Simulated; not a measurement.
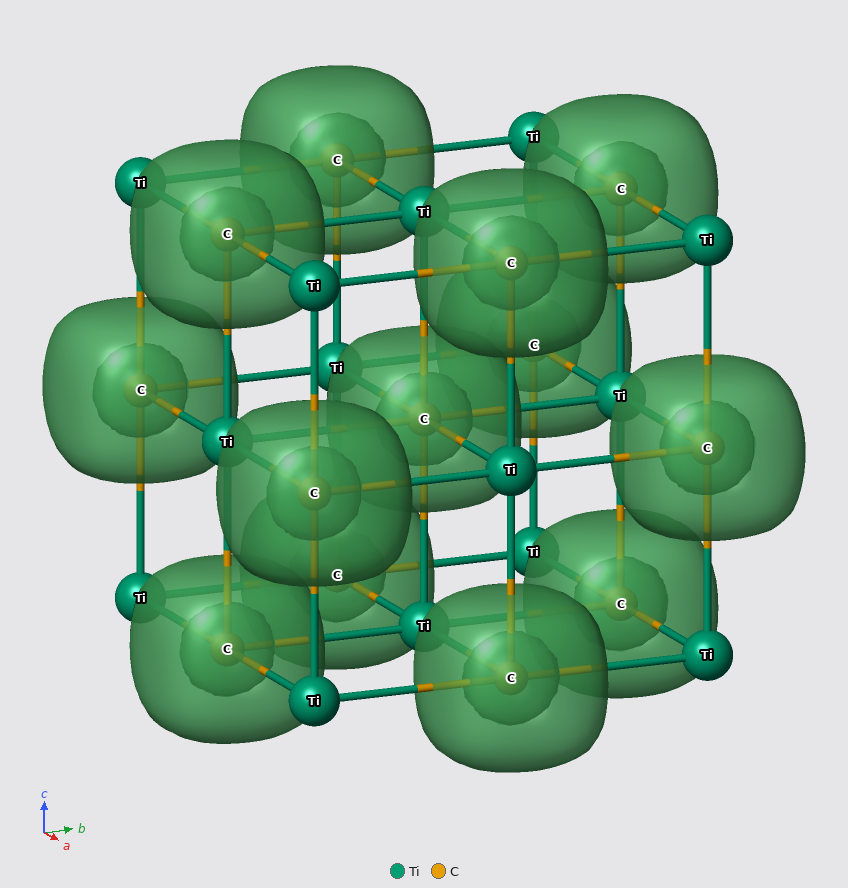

*TiC. Isosurface of the ELF at 0.65 (green), seen slightly off an axis. Core shells and regions of very low density are left out. Sticks mark near contacts.*

Space group Fm-3m; computed without spin polarisation.

Theory: DFT PBE, plane waves, PAW.

Question: Describe the localisation domains.

Answer: The ELF exceeds this value in four regions wrapped around C (the valence shell of each), counted in one cell of 8 atoms. Regions shared between cells count once.

Values along the shortest contacts:
Ti–C (2.16 Å): the ELF peaks at about 0.80 in the valence shell of C, 0.7 Å from its nucleus, and is about 0.30 at the midpoint.

Question: Does the calculation give a band gap?

Answer: It is metallic or semimetallic at this level of theory: no gap opens.

The run behind this (2 atoms in its input) took 0.59 s of wall time on one thread of Arm Neoverse V2. The host was shared, so the time is rough. The program was a development build.
